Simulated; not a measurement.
**Charge state +1 of Bi_P in AgP2 (P2_1/c)**

Wanted: the geometry of Bi_P at charge +1 in AgP2 (P2_1/c), and the states that it brings. We take a cell of 48 host atoms with 1 P taken out and 1 Bi put in.

Calculated with an electronic-structure code; plane-wave PAW DFT, PBEsol; relaxation and single points of a defect supercell at fixed charge in a uniform background.

## 1. The starting structure

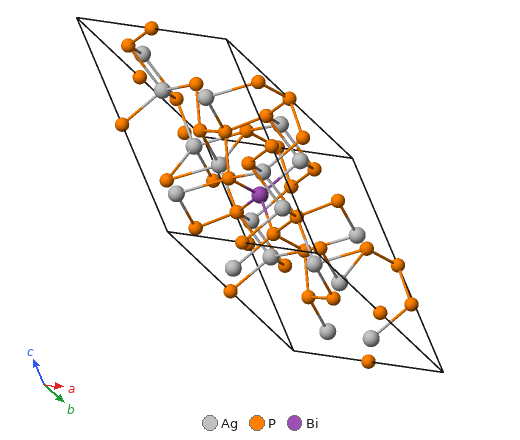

The cell as given, slightly off an axis (silver light grey, phosphorus orange, bismuth purple). Bonds to atoms that aren't drawn are left out. Some periodic images of atoms are drawn too.

The cell holds 48 atoms: 16 Ag, 31 P and 1 Bi. Its edges and angles: a = 12.702 Å, b = 9.214 Å, c = 12.702 Å, α = 114.0°, β = 133.4°, γ = 91.4°. It derives from AgP2 (space group P2_1/c). Nearest the centre at fractional (0.258, 0.505, 0.345): Bi30 at 0.00 Å, P37 at 2.20 Å, P34 at 2.21 Å, P21 at 2.23 Å, Ag16 at 2.46 Å, P46 at 3.31 Å, P25 at 3.47 Å, P27 at 3.47 Å. The cell carries charge +1.

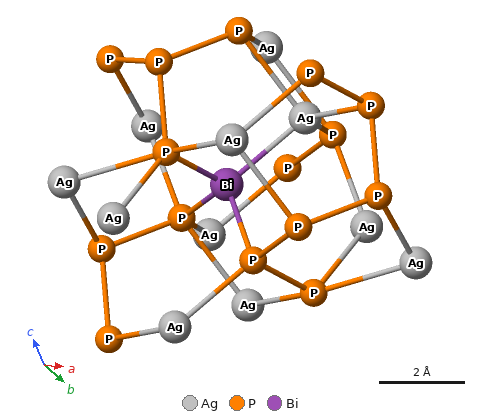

The atoms within 5 Å of the centre.

Known beforehand: the electronic dielectric constant, principal values (14.66, 15.66, 16.75), and the static one, (15.10, 17.79, 16.13), computed on the host (DFPT, PBEsol).

The cell's shortest repeat is 9.2 Å.

Spin is on, and the cell's moment is fixed at 3 μB.

## 2. Relaxation, PBEsol

Each atom starts 0.05 Å or so off its site in a random direction. Forces are taken at the zone centre alone. The cell holds 1 electron fewer than the neutral one, with a uniform background that keeps it neutral on the whole. The moment is locked at 3 μB to get this spin state; other moments, where tried, are runs of their own.

Contents of qp1_M3.relax/input.yaml:

```yaml
crystal:
  lattice:
    - [-9.24036559, 5.0204456, 7.12328091]
    - [3.04532869, -5.0204456, 7.10123043]
    - [9.24036559, 5.0204456, -7.12328091]
  atoms:
    - { symbol: Ag, position: [0.07277896, 0.47943383, 0.45230513] }
    - { symbol: Ag, position: [0.07277896, 0.97943383, 0.95230513] }
    - { symbol: Ag, position: [0.57277896, 0.47943383, 0.95230513] }
    - { symbol: Ag, position: [0.57277896, 0.97943383, 0.45230513] }
    - { symbol: Ag, position: [0.4728713, 0.27056617, 0.34334513] }
    - { symbol: Ag, position: [0.4728713, 0.77056617, 0.84334513] }
    - { symbol: Ag, position: [0.9728713, 0.27056617, 0.84334513] }
    - { symbol: Ag, position: [0.9728713, 0.77056617, 0.34334513] }
    - { symbol: Ag, position: [0.42722104, 0.02056617, 0.54769487] }
    - { symbol: Ag, position: [0.42722104, 0.52056617, 0.04769487] }
    - { symbol: Ag, position: [0.92722104, 0.02056617, 0.04769487] }
    - { symbol: Ag, position: [0.92722104, 0.52056617, 0.54769487] }
    - { symbol: Ag, position: [0.0271287, 0.22943383, 0.65665487] }
    - { symbol: Ag, position: [0.0271287, 0.72943383, 0.15665487] }
    - { symbol: Ag, position: [0.5271287, 0.22943383, 0.15665487] }
    - { symbol: Ag, position: [0.5271287, 0.72943383, 0.65665487] }
    - { symbol: P, position: [0.16018858, 0.25489508, 0.49687792] }
    - { symbol: P, position: [0.16018858, 0.75489508, 0.99687792] }
    - { symbol: P, position: [0.66018858, 0.25489508, 0.99687792] }
    - { symbol: P, position: [0.66018858, 0.75489508, 0.49687792] }
    - { symbol: P, position: [0.24198285, 0.49510492, 0.15529351] }
    - { symbol: P, position: [0.24198285, 0.99510492, 0.65529351] }
    - { symbol: P, position: [0.74198285, 0.49510492, 0.65529351] }
    - { symbol: P, position: [0.74198285, 0.99510492, 0.15529351] }
    - { symbol: P, position: [0.33981142, 0.24510492, 0.50312208] }
    - { symbol: P, position: [0.33981142, 0.74510492, 0.00312208] }
    - { symbol: P, position: [0.83981142, 0.24510492, 0.00312208] }
    - { symbol: P, position: [0.83981142, 0.74510492, 0.50312208] }
    - { symbol: P, position: [0.25801715, 0.00489508, 0.84470649] }
    - { symbol: P, position: [0.25801715, 0.50489508, 0.34470649] }
    - { symbol: P, position: [0.75801715, 0.00489508, 0.34470649] }
    - { symbol: P, position: [0.75801715, 0.50489508, 0.84470649] }
    - { symbol: P, position: [0.03504972, 0.01549928, 0.74790175] }
    - { symbol: P, position: [0.03504972, 0.51549928, 0.24790175] }
    - { symbol: P, position: [0.53504972, 0.01549928, 0.24790175] }
    - { symbol: P, position: [0.53504972, 0.51549928, 0.74790175] }
    - { symbol: P, position: [0.23240247, 0.23450072, 0.26955044] }
    - { symbol: P, position: [0.23240247, 0.73450072, 0.76955044] }
    - { symbol: P, position: [0.73240247, 0.23450072, 0.76955044] }
    - { symbol: P, position: [0.73240247, 0.73450072, 0.26955044] }
    - { symbol: P, position: [0.46495028, 0.48450072, 0.25209825] }
    - { symbol: P, position: [0.46495028, 0.98450072, 0.75209825] }
    - { symbol: P, position: [0.96495028, 0.48450072, 0.75209825] }
    - { symbol: P, position: [0.96495028, 0.98450072, 0.25209825] }
    - { symbol: P, position: [0.26759753, 0.26549928, 0.73044956] }
    - { symbol: P, position: [0.26759753, 0.76549928, 0.23044956] }
    - { symbol: P, position: [0.76759753, 0.26549928, 0.23044956] }
    - { symbol: P, position: [0.76759753, 0.76549928, 0.73044956] }
  supercell: [1, 1, 1]
  defects: [{ substitution: { at: 29, symbol: Bi } }]
total_charge: 1
basis:
  ecutwfc: 420
  xc_grid: 2
hamiltonian:
  xc: pbesol
kpoints:
  mp_grid: { grid: [1, 1, 1] }
magnetization:
  spin_polarized: true
  initial_magnetization: 3
  spin_locking: { lock_magnetization: hard }
scf:
  occupations: { method: fixed }
  max_iter: 100
output:
  forces: true
  charged_corrections:
    epsilon: [[14.66, 0.0, -0.04], [0.0, 16.75, 0.0], [-0.04, 0.0, 15.66]]
    static_epsilon: [15.1, 17.79, 16.13]
relax:
  f_tol: 0.02
  max_steps: 80
  random_displacement: { amplitude: 0.05, seed: 2221 }
checkpoint:
  write: "../qp1_M3.relax.run"
  compress: false
  write_wavefunctions: true
  write_every: 100000
```

The run is started by

```
dft run input.yaml --threads 4 --pin off --max-ram 6594MiB --backend cpu --events-out ev --progress --plain --runs-dir out
```

Numbers of over 12 decimals in the logs are rounded to 6 here.

The program printed:

```text
[... repeated set-up lines and file paths are left out, and long positions are rounded to six places ...]
Engine: dft, x86_64-unknown-linux-gnu
Pseudopotentials: kind: paw
Pseudopotential: Ag, paw, valence charge 19, recommended cutoff 420 eV (normal), Ag.paw
Pseudopotential: P, paw, valence charge 5, recommended cutoff 420 eV (normal), P.paw
Pseudopotential: Bi, paw, valence charge 15, recommended cutoff 420 eV (normal), Bi.paw
Functional definition: PBEsol
  exchange = pbesol_x
  correlation = pbesol_c
Crystal: 48 atoms, lattice volume = 876.677 Å³
Basis set: ecut = 420 eV, 17181 PW (Γ), exchange–correlation on 180×128×180 points (8 copies of the dense FFT grid, shifted against one another)
Bands: 286, of which v1, the nominal top of the filled ones, is band 237 counted from 1 (236 counted from 0)
Symmetry: 1 space group operations
k-points: 1
Non-local potential: Ag, projectors of the file, l = 0: 3, l = 1: 2, l = 2: 2, l = 3: 1
Non-local potential: P, projectors of the file, l = 0: 2, l = 1: 2, l = 2: 2
Non-local potential: Bi, projectors of the file, l = 0: 2, l = 1: 2, l = 2: 2, l = 3: 2
PAW form: soft (Blöchl's): semilocal exchange-correlation on the pseudo side does not see the compensation charge
PAW frozen core: Ag, regenerated for the run's functional, and the local potential with it (the file was generated under x = pbe(κ = 0.804, μ = 0.219515), c = pbe(β = 0.066725))
PAW frozen core: P, regenerated for the run's functional, and the local potential with it (the file was generated under x = pbe(κ = 0.804, μ = 0.219515), c = pbe(β = 0.066725))
PAW frozen core: Bi, regenerated for the run's functional, and the local potential with it (the file was generated under x = pbe(κ = 0.804, μ = 0.219515), c = pbe(β = 0.066725))
PAW one-centre angular grid: Ag, 590 points (default); XC on 64 Gauss nodes
PAW one-centre angular grid: P, 110 points (default); XC on 64 Gauss nodes
PAW one-centre angular grid: Bi, 590 points (default); XC on 64 Gauss nodes
Initial density: superposition of atomic densities (chi_scale 0.1, normalization cell)
Starting moments: Σ|m| = 3 μB on 48 of 48 sites
Initial wavefunctions: pseudopotential atomic-orbital guess
Functional: x = pbesol(κ = 0.804, μ = 0.123457), c = pbesol(β = 0.046)
SCF iter   1: F=—  HF=-155554.456594 eV  |F-HF|=—  |Δ(HF+E_count)|=         —  Δρ=2.96e-2 (↑2.96e-2 ↓2.88e-2)  dr2=3.66e1  dr2_m=2.41e-2  M=3.000 μB ∫|m|=3.002 μB  β_m=0.30  ethr=3.10e-3  ⟨swp⟩=6.0  Hψ=2000  notcnv=0  defer=86
preconditioner: auto → Resta (q_TF=auto, 2.462 Å⁻¹)  ε∞=9.2  [insulator: Δε(μ)=0.030 eV  Ē_g=8.040 eV  n_scr=214 (ndim 8)  ℏωp=23.0 eV  f_vac=0.000  ε∞_Penn≈9.2]
spin=Collinear: Resta preconditioning applied to the charge; magnetization (m = ρ↑ − ρ↓) channel mixes plain (no charge-response kernel on spin).
SCF iter   2: F=—  HF=-155548.517042 eV  |F-HF|=—  |Δ(HF+E_count)|=    5.94e0  Δρ=1.66e-2 (↑1.66e-2 ↓1.57e-2)  dr2=9.32e0  dr2_m=1.62e-2  M=3.000 μB ∫|m|=3.002 μB  β_m=0.43  ethr=3.10e-3  ⟨swp⟩=2.0  Hψ=845  notcnv=0  defer=89
SCF iter   3: F=—  HF=-155546.489068 eV  |F-HF|=—  |Δ(HF+E_count)|=    2.03e0  Δρ=7.04e-3 (↑7.03e-3 ↓7.04e-3)  dr2=1.17e0  dr2_m=4.11e-3  M=3.000 μB ∫|m|=3.015 μB  β_m=0.66  ethr=1.97e-3  ⟨swp⟩=2.0  Hψ=747  notcnv=0  defer=92
SCF iter   4: F=—  HF=-155546.178863 eV  |F-HF|=—  |Δ(HF+E_count)|=   3.10e-1  Δρ=9.78e-4 (↑9.78e-4 ↓9.63e-4)  dr2=3.65e-2  dr2_m=1.61e-4  M=3.000 μB ∫|m|=3.038 μB  β_m=0.73  ethr=2.46e-4  ⟨swp⟩=3.5  Hψ=1040  notcnv=0  defer=95
SCF iter   5: F=—  HF=-155546.175804 eV  |F-HF|=—  |Δ(HF+E_count)|=   3.06e-3  Δρ=5.43e-4 (↑5.04e-4 ↓5.43e-4)  dr2=1.42e-2  dr2_m=3.12e-5  M=3.000 μB ∫|m|=3.040 μB  β_m=0.76  ethr=7.72e-6  ⟨swp⟩=2.5  Hψ=1079  notcnv=0  defer=95
SCF iter   6: F=—  HF=-155546.175098 eV  |F-HF|=—  |Δ(HF+E_count)|=   7.06e-4  Δρ=2.28e-4 (↑2.28e-4 ↓2.20e-4)  dr2=2.28e-3  dr2_m=6.46e-6  M=3.000 μB ∫|m|=3.041 μB  β_m=0.75  ethr=3.00e-6  ⟨swp⟩=2.5  Hψ=971  notcnv=0  defer=94
SCF iter   7: F=—  HF=-155546.175356 eV  |F-HF|=—  |Δ(HF+E_count)|=   2.58e-4  Δρ=8.80e-5 (↑8.44e-5 ↓8.80e-5)  dr2=2.63e-4  dr2_m=6.25e-7  M=3.000 μB ∫|m|=3.041 μB  β_m=0.87  ethr=4.82e-7  ⟨swp⟩=2.5  Hψ=1014  notcnv=0  defer=93
SCF iter   8: F=—  HF=-155546.175423 eV  |F-HF|=—  |Δ(HF+E_count)|=   6.68e-5  Δρ=4.07e-5 (↑3.58e-5 ↓4.07e-5)  dr2=5.99e-5  dr2_m=2.91e-7  M=3.000 μB ∫|m|=3.041 μB  β_m=0.76  ethr=5.57e-8  ⟨swp⟩=2.0  Hψ=942  notcnv=0  defer=93
SCF iter   9: F=-155546.175416 eV  HF=-155546.175417 eV  |F-HF|=1.07e-6  |Δ(HF+E_count)|=   5.72e-6  Δρ=1.05e-5 (↑9.84e-6 ↓1.05e-5)  dr2=4.54e-6  dr2_m=3.63e-8  M=3.000 μB ∫|m|=3.041 μB  ethr=2.11e-9  ⟨swp⟩=3.0  Hψ=2252  notcnv=0
SCF 1 converged in 9 iterations: F = -155546.175416 eV  dr2 = 4.54e-6
  greatest PAW one-centre occupation: 1.001 electrons in one spin orbital (limit 2), on the Ag atom at site 12 (counted from 0), in its partial waves of l = 0
relax step   1: F+E_penalty+E_count = -155546.17541615 eV  Δ(F+E_penalty+E_count) = +0.000e0 eV  max|allowed force component| = 5.823e0 eV/Å  Δτ_max = 0.0000 Å  (9 SCF iters, dr2 threshold 1.00e-5 eV, accepted)
[... the SCF cycles and remarks between the steps are left out from here to the last step ...]
relax step   2: F+E_penalty+E_count = -155549.10740481 eV  Δ(F+E_penalty+E_count) = -2.932e0 eV  max|allowed force component| = 1.398e0 eV/Å  Δτ_max = 0.1949 Å  (6 SCF iters, dr2 threshold 1.00e-4 eV, accepted)
relax step   3: F+E_penalty+E_count = -155549.80694030 eV  Δ(F+E_penalty+E_count) = -6.995e-1 eV  max|allowed force component| = 5.235e-1 eV/Å  Δτ_max = 0.1949 Å  (5 SCF iters, dr2 threshold 1.00e-4 eV, accepted)
relax step   4: F+E_penalty+E_count = -155549.97709315 eV  Δ(F+E_penalty+E_count) = -1.702e-1 eV  max|allowed force component| = 5.239e-1 eV/Å  Δτ_max = 0.2000 Å  (6 SCF iters, dr2 threshold 1.71e-5 eV, accepted)
relax step   5: F+E_penalty+E_count = -155550.06779077 eV  Δ(F+E_penalty+E_count) = -9.070e-2 eV  max|allowed force component| = 8.713e-2 eV/Å  Δτ_max = 0.1250 Å  (5 SCF iters, dr2 threshold 3.85e-5 eV, accepted)
relax step   6: F+E_penalty+E_count = -155550.01298367 eV  Δ(F+E_penalty+E_count) = +5.481e-2 eV  max|allowed force component| = 1.989e-1 eV/Å  Δτ_max = 0.2000 Å  (9 SCF iters, dr2 threshold 4.75e-7 eV, rejected (line search))
relax step   7: F+E_penalty+E_count = -155550.07320703 eV  Δ(F+E_penalty+E_count) = -5.416e-3 eV  max|allowed force component| = 3.521e-1 eV/Å  Δτ_max = 0.1000 Å  (9 SCF iters, accepted)
relax step   8: F+E_penalty+E_count = -155550.07708791 eV  Δ(F+E_penalty+E_count) = -3.881e-3 eV  max|allowed force component| = 1.124e-1 eV/Å  Δτ_max = 0.0858 Å  (6 SCF iters, dr2 threshold 7.75e-6 eV, accepted)
relax step   9: F+E_penalty+E_count = -155550.07375458 eV  Δ(F+E_penalty+E_count) = +3.333e-3 eV  max|allowed force component| = 1.914e-1 eV/Å  Δτ_max = 0.0746 Å  (7 SCF iters, dr2 threshold 1.29e-6 eV, rejected (line search))
relax step  10: F+E_penalty+E_count = -155550.08909661 eV  Δ(F+E_penalty+E_count) = -1.201e-2 eV  max|allowed force component| = 2.132e-2 eV/Å  Δτ_max = 0.0370 Å  (8 SCF iters, accepted)
SCF iter   1: F=—  HF=-155550.090162 eV  |F-HF|=—  |Δ(HF+E_count)|=         —  Δρ=2.32e-4 (↑2.32e-4 ↓2.20e-4)  dr2=1.19e-3  dr2_m=1.12e-5  M=3.000 μB ∫|m|=3.039 μB  β_m=0.30  ethr=2.63e-6  ⟨swp⟩=6.0  Hψ=1397  notcnv=0  defer=95
SCF iter   2: F=—  HF=-155550.090010 eV  |F-HF|=—  |Δ(HF+E_count)|=   1.52e-4  Δρ=1.69e-4 (↑1.69e-4 ↓1.61e-4)  dr2=6.07e-4  dr2_m=6.14e-6  M=3.000 μB ∫|m|=3.039 μB  β_m=0.65  ethr=2.51e-7  ⟨swp⟩=2.0  Hψ=710  notcnv=0  defer=95
SCF iter   3: F=—  HF=-155550.089918 eV  |F-HF|=—  |Δ(HF+E_count)|=   9.14e-5  Δρ=2.90e-5 (↑2.86e-5 ↓2.90e-5)  dr2=2.56e-5  dr2_m=2.26e-7  M=3.000 μB ∫|m|=3.039 μB  β_m=0.65  ethr=1.28e-7  ⟨swp⟩=2.0  Hψ=903  notcnv=0  defer=95
SCF iter   4: F=—  HF=-155550.090153 eV  |F-HF|=—  |Δ(HF+E_count)|=   2.34e-4  Δρ=1.03e-5 (↑1.03e-5 ↓9.58e-6)  dr2=3.89e-6  dr2_m=4.39e-8  M=3.000 μB ∫|m|=3.039 μB  β_m=0.72  ethr=5.42e-9  ⟨swp⟩=2.0  Hψ=934  notcnv=0  defer=95
SCF iter   5: F=—  HF=-155550.090152 eV  |F-HF|=—  |Δ(HF+E_count)|=   2.46e-7  Δρ=2.94e-6 (↑2.94e-6 ↓2.90e-6)  dr2=4.37e-7  dr2_m=2.97e-9  M=3.000 μB ∫|m|=3.039 μB  β_m=0.85  ethr=8.22e-10  ⟨swp⟩=2.0  Hψ=742  notcnv=0  defer=95
SCF iter   6: F=-155550.090152 eV  HF=-155550.090152 eV  |F-HF|=4.89e-8  |Δ(HF+E_count)|=   1.83e-8  Δρ=1.34e-6 (↑1.26e-6 ↓1.34e-6)  dr2=9.26e-8  dr2_m=1.88e-10  M=3.000 μB ∫|m|=3.039 μB  ethr=2.11e-11  ⟨swp⟩=4.5  Hψ=1829  notcnv=0
SCF 11 converged in 6 iterations: F = -155550.090152 eV  dr2 = 9.26e-8
relax step  11: F+E_penalty+E_count = -155550.09015244 eV  Δ(F+E_penalty+E_count) = -1.056e-3 eV  max|allowed force component| = 1.918e-2 eV/Å  Δτ_max = 0.0179 Å  (6 SCF iters, accepted)
NSCF: frozen V_eff on 1 k-points
the band table was solved once a step of the walk had ended and its energy, with any forces and stress, was formed, with the checks that follow a solve (2333 applications of the Hamiltonian). They found nothing against the state; [...]
SCF converged after 6 iterations
Stability checked in part: among states of this total moment the steps that led to this state did not find it unstable. No probe was made; neither looks for a lower state of another moment (fixed_total_moment; see scf.lower_state_search)
Magnetization: 3.0000 μB (238.0000 up, 235.0000 down)
Absolute magnetization: 3.0420 μB (∫|ρ↑−ρ↓|, with the PAW one-centre terms)
Spin contamination: 0.0017 ħ² per cell (⟨S²⟩ above its minimum at these occupations)
Per-site moments (μB) at R_I (Å): [(0.033093, 1.016226), (0.032495, 1.009286), (0.023323, 1.005710), [... 45 left out ...]
Free energy (F): -155550.090152 eV
Harris-Foulkes:  -155550.090152 eV  (|F-HF|=4.89e-8)
Internal energy: -155550.090152 eV  (E = F + TS)
E sigma→0 (E₀):  -155550.090152 eV
Fermi energy:    11.088939 (↑ 11.596515, ↓ 10.360427) eV
--- Per-component energies (eV) ---
  E_band       = -5275.424128
  E_kinetic    = 10917.681002
  E_local      = -57426.338336  (includes V_loc(G=0)·N_el)
  E_nonlocal   = 2921.229047
  E_hartree    = 25587.731546
  E_xc         = -4980.439184
  E_vxc        = -5776.613645  (∫ρ·V_xc dr)
  E_paw        = -89030.279396  (= ΣΔE_a)
  E_vpaw       = -7086.855075  (= ΣTr[D̂ρ^β])
  E_aug_tail   = 0.004313  (compensation charges beyond the density's cutoff)
  E_ewald      = -43546.361700
  E_core_change = 6.682555  (= ΣΔE_core)
  E_smearing   = -0.000000  (= −TS)
  E_closure    = -0.000000  (closes the sum)
  E_deformation_potential = 16.212025  (in the stress; not in F)
  Σ components = -155550.090152   (vs F -155550.090152, Δ=0.00e0)
--- Forces (eV/Å), atoms counted from 1 ---
  atom   1  Ag     0.00044927     0.00006373     0.00010040
  atom   2  Ag     0.00310078    -0.00180648     0.00180444
  [... 13 atoms left out ...]
  atom  16  Ag     0.00488319    -0.00079983     0.00261309
  [... 4 atoms left out ...]
  atom  21  P      0.01917692     0.00985008    -0.01139974
  [... 3 atoms left out ...]
  atom  25  P     -0.00759537    -0.00190174     0.00154341
  [... 1 atom left out ...]
  atom  27  P     -0.00171269    -0.00474584    -0.00276815
  [... 2 atoms left out ...]
  atom  30  Bi    -0.01433525    -0.00389376     0.01265228
  [... 3 atoms left out ...]
  atom  34  P      0.01285712    -0.00103727     0.00451428
  [... 2 atoms left out ...]
  atom  37  P      0.00861110     0.00200687    -0.00131733
  [... 3 atoms left out ...]
  atom  41  P     -0.00786513    -0.01021019     0.00636500
  [... 4 atoms left out ...]
  atom  46  P      0.00009361    -0.00536023     0.00149320
  [... 2 atoms left out ...]
  max |Σ_I F_I| component: 2.29e-5 eV/Å
--- Charged-cell corrections in eV (Makov–Payne, q = +1.000 e, ε = [15.100, 17.790, 16.130]) ---
  F (periodic)     = -155550.090152  (uncorrected; the corrections below are reported, never added to it)
  E_corr1          = +0.127896  (monopole, q²α_M/2ε̄L, of the cell on which ε is isotropic)
  F Makov-Payne    = -155549.962256  (F + E_corr1; no measured alignment; for a localised charge, not one spread in a band: unchecked)
  no potential alignment in this run, which stands beside a crystal: run the host's input off dft write-host-input, and read the two finished runs by dft place-levels (neither reads a slab, a wire or a sheet, whose cell leaves a vacuum)
--- Band table (eV) ---
  k-point 0 ↑: bands = ["-81.4783", "-81.4519", "-81.3947", "-81.3544", [... 278 left out ...] "15.4639", "15.5290", "15.5535", "15.6147"]
  k-point 0 ↓: bands = ["-81.4422", "-81.4262", "-81.3742", "-81.3273", [... 278 left out ...] "15.5339", "15.5840", "15.6160", "15.6725"]
--- Relaxed structure (11 steps of the walk, 9 accepted, 0 SCFs on fresh bases) ---
  F+E_penalty+E_count = -155550.09015244 eV   max|allowed force component| = 1.918e-2 eV/Å
  atoms:
    - { symbol: Ag, position: [0.079459, 0.486847, 0.460215] }
    - { symbol: Ag, position: [0.087646, 0.996330, 0.963930] }
    [... 13 atoms left out ...]
    - { symbol: Ag, position: [0.610318, 0.782156, 0.761079] }
    [... 4 atoms left out ...]
    - { symbol: P, position: [0.237340, 0.494187, 0.136008] }
    [... 3 atoms left out ...]
    - { symbol: P, position: [0.345659, 0.233767, 0.511429] }
    [... 1 atom left out ...]
    - { symbol: P, position: [0.837568, 0.244154, 0.005654] }
    [... 2 atoms left out ...]
    - { symbol: Bi, position: [0.290209, 0.554068, 0.392917] }
    [... 3 atoms left out ...]
    - { symbol: P, position: [0.005388, 0.522465, 0.238069] }
    [... 2 atoms left out ...]
    - { symbol: P, position: [0.241373, 0.220101, 0.280755] }
    [... 3 atoms left out ...]
    - { symbol: P, position: [0.463387, 0.480404, 0.248848] }
    [... 4 atoms left out ...]
    - { symbol: P, position: [0.264130, 0.767131, 0.216580] }
    [... 2 atoms left out ...]
```

Run time: 51 s. Hardware: 4 threads of AMD EPYC 9R45, shared host; peak memory 2 GiB.

[end of part 1 of 2]

[Logs are printed without paths, hosts, clocks, repeated set-up lines and the standing remarks that a program may print on its own settings, such as how far it seeks lower states.]

[Hosts, paths, dates, database ids (printed as entryN), source tags and the programs' standing remarks are cut or masked in the printed files.]

[A defect's name tells the site on which it was built; relaxed atoms can leave that site.]

[For some hosts the program warned that the k-mesh of the response run may be too coarse for force constants and the static dielectric constant; such warnings are not shown here.]
